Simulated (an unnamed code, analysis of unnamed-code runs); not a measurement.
**V_K under the (100) surface of KS: energy against depth**

How does the energy of V_K change with depth under the (100) face of KS? Model: a cell of 48 host atoms with 1 K taken out, a symmetric slab with vacuum.

Program: the unnamed code. Level of theory: plane-wave PAW DFT, PBEsol and HSE06; a slab with vacuum, neutral defects. Results are calculated unless marked as measured.

## (1) The structure

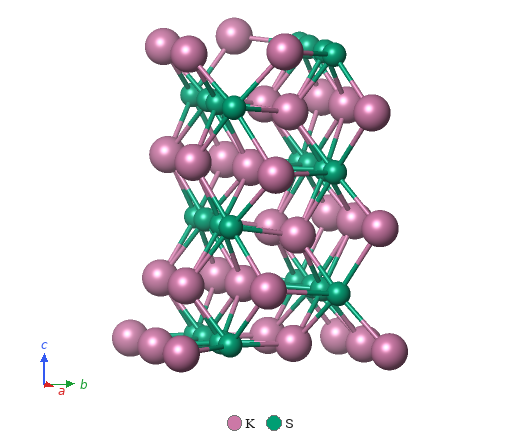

Start, viewed from the side, with the c axis up; potassium pink, sulfur teal. Some periodic images of atoms are drawn too.

The cell holds 47 atoms: 23 K and 24 S. Cell: a = 11.692 Å, b = 8.513 Å, c = 26.000 Å, α = 90.0°, β = 90.0°, γ = 90.0°. It derives from KS (space group P-62m), repeated 2×1×1. Vacuum lies along c. Nearest the centre at fractional (0.250, 0.471, 0.734): S21 at 3.00 Å, S20 at 3.00 Å, S22 at 3.16 Å, S23 at 3.16 Å, K33 at 3.96 Å, K9 at 3.97 Å, K7 at 4.34 Å, K35 at 4.50 Å.

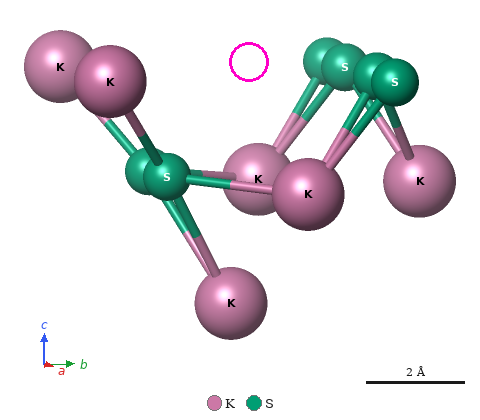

The atoms within 5 Å of the centre. A ring marks the centre wherever it is empty.

As a file:

```xyz
47
Lattice="0.0000 11.6923 0.0000 -8.5125 0.0000 0.0000 0.0000 0.0000 26.0000" Properties=species:S:1:pos:R:3
K    -3.3248    2.9206    9.4246
K    -7.8969    2.9248   11.9053
K    -8.2823    2.9274    6.9374
K    -0.4806    0.0009    9.5139
K    -4.8681    0.0091    7.1564
K    -5.0334   -0.0019   11.5144
K    -7.5701    2.9266   16.5784
K    -3.6381    2.9254   14.1036
K    -4.7250   -0.0003   16.4867
K    -0.7735    0.0030   14.4886
K    -0.5978    0.0029   18.8455
S    -2.1144    4.7822    7.1680
S    -2.0974    1.0557    7.1544
S    -2.1299    1.0710   11.9133
S    -2.1268    4.7754   11.9167
S    -6.3807    1.8651    9.2293
S    -6.3809    3.9898    9.2200
S    -6.3795    4.7768   14.0898
S    -6.3819    1.0698   14.0895
S    -6.3471    1.0632   18.8336
S    -6.3487    4.7887   18.8484
S    -2.1154    1.8658   16.7790
S    -2.1139    3.9906   16.7802
K    -3.3285    8.7661    9.4295
K    -7.8982    8.7692   11.9060
K    -8.2818    8.7742    6.9364
K    -0.4828    5.8471    9.5113
K    -4.8708    5.8568    7.1510
K    -5.0321    5.8441   11.5127
K    -7.5717    8.7701   16.5762
K    -4.0107    8.7719   19.0723
K    -3.6392    8.7675   14.1027
K    -4.7271    5.8464   16.4920
K    -0.7704    5.8475   14.4909
K    -0.5991    5.8501   18.8547
S    -2.1143   10.6243    7.1754
S    -2.1013    6.9062    7.1553
S    -2.1282    6.9131   11.9173
S    -2.1285   10.6252   11.9173
S    -6.3840    7.7093    9.2313
S    -6.3821    9.8341    9.2227
S    -6.3838   10.6244   14.0876
S    -6.3798    6.9142   14.0890
S    -6.3494    6.9127   18.8376
S    -6.3479   10.6315   18.8390
S    -2.1149    7.7070   16.7790
S    -2.1140    9.8318   16.7786
```

The cell's shortest repeat is 8.5 Å.

## (2) The clean slab

The slab is cut stoichiometric, symmetric and without a dipole, at the in-plane lattice of the database's bulk structure, and all its atoms relax. Miller indices refer to pymatgen's conventional standard cell, whose axes can be ordered otherwise than in the space-group symbol.

slab/input.yaml

```yaml
crystal:
  lattice:
    - [0.0, 5.84614, 0.0]
    - [-8.512544, 0.0, 0.0]
    - [0.0, 0.0, 26.0]
  atoms:
    - { symbol: K, position: [0.5, 0.3921359, 0.3582292] }
    - { symbol: K, position: [0.5, 0.928932, 0.4596986] }
    - { symbol: K, position: [0.5, 0.928932, 0.2567599] }
    - { symbol: K, position: [0.0, 0.0571433, 0.3582292] }
    - { symbol: K, position: [0.0, 0.5964284, 0.2711414] }
    - { symbol: K, position: [0.0, 0.5964284, 0.4453171] }
    - { symbol: K, position: [0.5, 0.8921359, 0.6417708] }
    - { symbol: K, position: [0.5, 0.428932, 0.7432401] }
    - { symbol: K, position: [0.5, 0.428932, 0.5403014] }
    - { symbol: K, position: [0.0, 0.5571433, 0.6417708] }
    - { symbol: K, position: [0.0, 0.0964284, 0.5546829] }
    - { symbol: K, position: [0.0, 0.0964284, 0.7288586] }
    - { symbol: S, position: [0.8177608, 0.25, 0.2637154] }
    - { symbol: S, position: [0.1822392, 0.25, 0.2637154] }
    - { symbol: S, position: [0.1822392, 0.25, 0.4527431] }
    - { symbol: S, position: [0.8177608, 0.25, 0.4527431] }
    - { symbol: S, position: [0.3190239, 0.75, 0.3582292] }
    - { symbol: S, position: [0.6809761, 0.75, 0.3582292] }
    - { symbol: S, position: [0.8177608, 0.75, 0.5472569] }
    - { symbol: S, position: [0.1822392, 0.75, 0.5472569] }
    - { symbol: S, position: [0.1822392, 0.75, 0.7362846] }
    - { symbol: S, position: [0.8177608, 0.75, 0.7362846] }
    - { symbol: S, position: [0.3190239, 0.25, 0.6417708] }
    - { symbol: S, position: [0.6809761, 0.25, 0.6417708] }
basis:
  ecutwfc: 420
  xc_grid: 2
hamiltonian:
  xc: pbesol
  pseudopotentials: { kind: paw, paw: { folder: soft_1 }, xc_functional: pbe }
kpoints:
  mp_grid: { grid: [4, 2, 1] }
scf:
  occupations: { method: fermi_dirac, width: 0.01 }
  max_iter: 100
relax:
  f_tol: 0.01
  max_steps: 100
  random_displacement: { amplitude: 0.03, seed: 5852 }
output:
  forces: true
  eigenvalues: true
```

The run is started by

```console
$ dft run input.yaml --threads 32 --pin off --max-ram 84787MiB --backend cuda --events-out ev --progress --plain --runs-dir out --max-vram 78GiB
```

Numbers of over 12 decimals in the logs are rounded to 6 here.

Log:

```text
[...]
Engine: dft, aarch64-unknown-linux-gnu
[...]
Pseudopotential: K, paw, valence charge 9, recommended cutoff 420 eV (normal), soft_1/K.paw
Pseudopotential: S, paw, valence charge 6, recommended cutoff 420 eV (normal), soft_1/S.paw
Functional definition: PBEsol
[...]
Crystal: 24 atoms, lattice volume = 1293.904 Å³
Basis set: ecut = 420 eV, 25317 PW (Γ), exchange–correlation on 80×120×360 points (8 copies of the dense FFT grid, shifted against one another)
Bands: 114, of which v1, the nominal top of the filled ones, is band 90 counted from 1 (89 counted from 0)
[...]
k-points: 6 of 8 (time reversal used)
[...]
Functional: x = pbesol(κ = 0.804, μ = 0.123457), c = pbesol(β = 0.046)
[...]
relax step   1: F+E_penalty+E_count = -28831.15489791 eV  Δ(F+E_penalty+E_count) = +0.000e0 eV  max|allowed force component| = 6.840e-1 eV/Å  Δτ_max = 0.0000 Å  (8 SCF iters, dr2 threshold 2.50e-6 eV, [...]
[...]
preconditioner: auto → Resta (q_TF=auto, 1.964 Å⁻¹)  ε∞=2.1  [insulator: Δε(μ)=0.729 eV  Ē_g=12.432 eV  σ=0.010 eV  W_gap=1.00  n_scr=166 (ndim 8)  ℏωp=12.9 eV  f_vac=0.442  D(μ)=0.00/eV (n_scr^D=0)   [...]
SCF iter   2: F=—  HF=-28831.610447 eV  |F-HF|=—  |Δ(HF+E_count)|=   1.04e-2  Δρ=1.15e-3  dr2=1.48e-2  ethr=5.01e-5  ⟨swp⟩=3.0  Hψ=1091  notcnv=0  defer=107
[...]
SCF iter   6: F=-28831.617858 eV  HF=-28831.617858 eV  |F-HF|=9.81e-8  |Δ(HF+E_count)|=   3.98e-6  Δρ=4.98e-6  dr2=6.52e-7  ethr=2.17e-9  ⟨swp⟩=5.3  Hψ=2703  notcnv=0
[...]
SCF 5 converged in 6 iterations: F = -28831.797589 eV  dr2 = 6.30e-9
relax step   5: F+E_penalty+E_count = -28831.79758945 eV  Δ(F+E_penalty+E_count) = -5.040e-4 eV  max|allowed force component| = 4.065e-3 eV/Å  Δτ_max = 0.0165 Å  (6 SCF iters, accepted)
SCF converged after 6 iterations
[...]
--- Relaxed structure (5 steps of the walk, 5 accepted, 0 SCFs on fresh bases) ---
[...]
```

It took 3.9 s on 1 × NVIDIA GB200 with 32 threads of Arm Neoverse V2, shared host; peak memory 1.2 GiB; 17 s of CPU time.

Relaxation path:

| step | energy less that of the first step (eV) | largest force component (eV/Å) |
| --- | --- | --- |
| 1 | 0.0000 | 0.6840 |
| 2 | -0.4630 | 0.3736 |
| 3 | -0.6332 | 0.0641 |
| 4 | -0.6422 | 0.0165 |
| 5 | -0.6427 | 0.0041 |

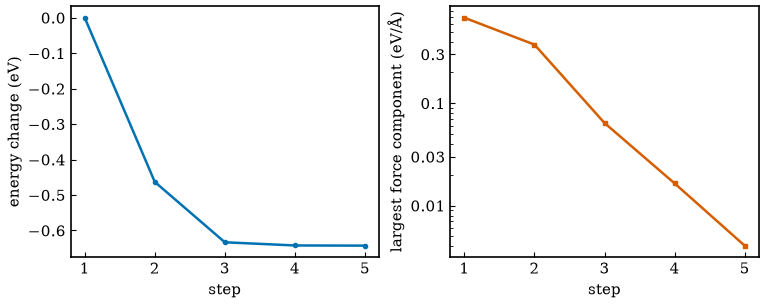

Energy and largest force along the relaxation.

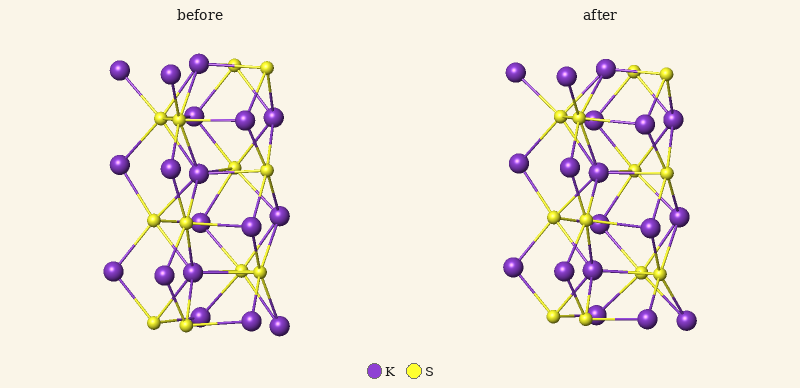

Before and after, at one scale.

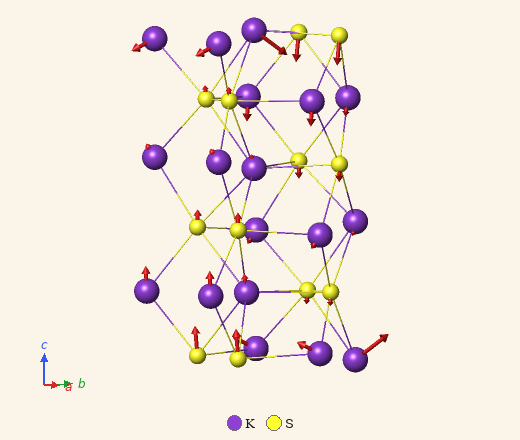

Displacements in the relaxation from the typed sites, exaggerated, the mean shift taken out; the longest in the cell stands for 0.45 Å. Some periodic images of atoms are drawn too.

The atoms that moved most (Å, from the sites as typed, ahead of the random displacement, the mean shift of all atoms taken out):

| atom | dx | dy | dz | length |
| --- | --- | --- | --- | --- |
| K3 | -0.369 | 0.001 | 0.254 | 0.447 |
| K8 | -0.367 | 0.000 | -0.254 | 0.446 |
| S22 | 0.027 | 0.002 | -0.305 | 0.306 |
| S13 | 0.026 | 0.004 | 0.304 | 0.305 |
| S14 | 0.028 | -0.003 | 0.302 | 0.303 |
| S21 | 0.029 | -0.005 | -0.301 | 0.303 |
| K12 | 0.215 | 0.000 | -0.100 | 0.237 |
| K5 | 0.214 | 0.001 | 0.100 | 0.236 |

Final coordinates:

```xyz
24
Lattice="0.0000 5.8461 0.0000 -8.5125 0.0000 0.0000 0.0000 0.0000 26.0000" Properties=species:S:1:pos:R:3
K    -3.3213    2.9246    9.4241
K    -7.8955    2.9246   11.9021
K    -8.2753    2.9255    6.9319
K    -0.4759    0.0022    9.5122
K    -4.8622    0.0024    7.1519
K    -5.0300    0.0016   11.5134
K    -7.5769    2.9231   16.5808
K    -4.0179    2.9244   19.0730
K    -3.6390    2.9245   14.1028
K    -4.7315    0.0013   16.4923
K    -0.7736    0.0009   14.4913
K    -0.6049    0.0015   18.8529
S    -2.1008    4.7860    7.1629
S    -2.0998    1.0637    7.1609
S    -2.1272    1.0702   11.9155
S    -2.1271    4.7787   11.9154
S    -6.3772    1.8628    9.2243
S    -6.3771    3.9875    9.2241
S    -6.3831    4.7783   14.0891
S    -6.3833    1.0699   14.0894
S    -6.3546    1.0618   18.8445
S    -6.3563    4.7841   18.8411
S    -2.1200    1.8619   16.7805
S    -2.1201    3.9867   16.7808
```

With the common shift taken out, atoms move by up to 0.45 Å from the bulk-cut sites, and by up to 0.30 Å along the normal.

On a dense mesh the slab's energy differs by under 1 meV an atom, so the sampling is kept; the layers are compared at one sampling, where most of this error should cancel, which was not tested.

## (3) Does the supercell reconstruct?

The clean supercell is relaxed from displaced atoms, since a reconstruction that only the larger cell allows would otherwise be counted to the defect.

pristine.relax/input.yaml

```yaml
crystal:
  lattice:
    - [0.0, 11.69228, 0.0]
    - [-8.512544, 0.0, 0.0]
    - [0.0, 0.0, 26.0]
  atoms:
    - { symbol: K, position: [0.25013431, 0.39016042, 0.36246696] }
    - { symbol: K, position: [0.25013028, 0.92751574, 0.45777154] }
    - { symbol: K, position: [0.25021124, 0.97213026, 0.26661241] }
    - { symbol: K, position: [0.00018654, 0.05590303, 0.36585267] }
[... 38 atom lines left out ...]
    - { symbol: S, position: [0.90867223, 0.74984798, 0.54188813] }
    - { symbol: S, position: [0.59150148, 0.74987262, 0.54190027] }
    - { symbol: S, position: [0.59081197, 0.74649909, 0.72479007] }
    - { symbol: S, position: [0.90917081, 0.74669917, 0.72465581] }
    - { symbol: S, position: [0.65924497, 0.24903908, 0.64540227] }
    - { symbol: S, position: [0.84096539, 0.24905462, 0.64541505] }
basis:
  ecutwfc: 420
  xc_grid: 2
hamiltonian:
  xc: pbesol
  pseudopotentials: { kind: paw, paw: { folder: soft_1 }, xc_functional: pbe }
kpoints:
  mp_grid: { grid: [2, 2, 1] }
scf:
  occupations: { method: fermi_dirac, width: 0.01 }
  max_iter: 100
output:
  forces: true
relax:
  f_tol: 0.015
  max_steps: 80
  random_displacement: { amplitude: 0.05, seed: 5861 }
```

Log:

```text
[...]
Crystal: 48 atoms, lattice volume = 2587.807 Å³
Basis set: ecut = 420 eV, 50629 PW (Γ), exchange–correlation on 160×120×360 points (8 copies of the dense FFT grid, shifted against one another)
Bands: 228, of which v1, the nominal top of the filled ones, is band 180 counted from 1 (179 counted from 0)
[...]
k-points: 4
[...]
relax step   1: F+E_penalty+E_count = -57663.35209844 eV  Δ(F+E_penalty+E_count) = +0.000e0 eV  max|allowed force component| = 9.180e-1 eV/Å  Δτ_max = 0.0000 Å  (8 SCF iters, dr2 threshold 5.63e-6 eV, [...]
[...]
SCF iter   2: F=—  HF=-57663.556774 eV  |F-HF|=—  |Δ(HF+E_count)|=   1.47e-2  Δρ=6.05e-4  dr2=6.84e-3  ethr=1.60e-5  ⟨swp⟩=3.5  Hψ=1109  notcnv=0  defer=158
[...]
SCF iter   5: F=-57663.555875 eV  HF=-57663.555875 eV  |F-HF|=7.57e-7  |Δ(HF+E_count)|=   2.71e-6  Δρ=1.88e-5  dr2=1.37e-5  ethr=1.46e-8  ⟨swp⟩=3.0  Hψ=3113  notcnv=0
[...]
SCF 4 converged in 4 iterations: F = -57663.594865 eV  dr2 = 2.80e-8
relax step   4: F+E_penalty+E_count = -57663.59486495 eV  Δ(F+E_penalty+E_count) = -2.859e-6 eV  max|allowed force component| = 6.785e-3 eV/Å  Δτ_max = 0.0000 Å  (4 SCF iters, accepted)
SCF converged after 4 iterations
[...]
--- Relaxed structure (4 steps of the walk, 4 accepted, 0 SCFs on fresh bases) ---
[...]
```

It took 3.3 s on 1 × NVIDIA GB200 with 32 threads; peak memory 1.3 GiB.

Atoms end at most 0.02 Å from the small cell's positions, so the small cell's structure is at least a local minimum.

(Continued in part 2 of 2.)

[Logs are printed without paths, hosts, clocks, repeated set-up lines and the standing remarks that a program may print on its own settings, such as how far it seeks lower states.]

[Hosts, paths, dates, database ids (printed as entryN), source tags and the programs' standing remarks are cut or masked in the printed files.]

[Maps of the electrostatic potential energy from the unnamed code leave out the sawtooth potential of an applied field or a dipole correction, so their vacuum need not be flat.]
